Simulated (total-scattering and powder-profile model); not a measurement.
# Preferred orientation in the powder pattern of MoSe₂

MoSe₂, hexagonal, space group P6₃/mmc (No. 194); a = 3.288 Å and c = 12.900 Å. The lines were simulated for X-rays of 0.4959 Å, once for crystallites that point in all directions alike and once for a sample with a preferred orientation. Lines that stand closer than their width are drawn as one, and each pattern is scaled to its own strongest.

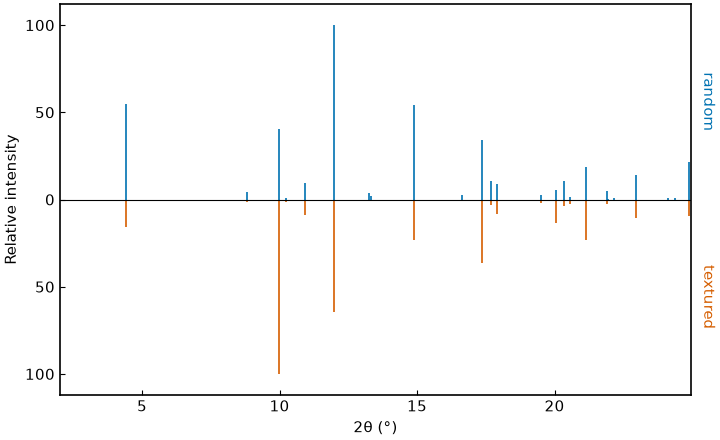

(100) at 10.0° changes most, from 40 % to 100 % of the strongest peak. The texture follows the March–Dollase function with parameter 0.5, under 1: crystallites lie mostly with (010) planes parallel to the sample's surface, as plates do, and reflections of planes near to them gain.
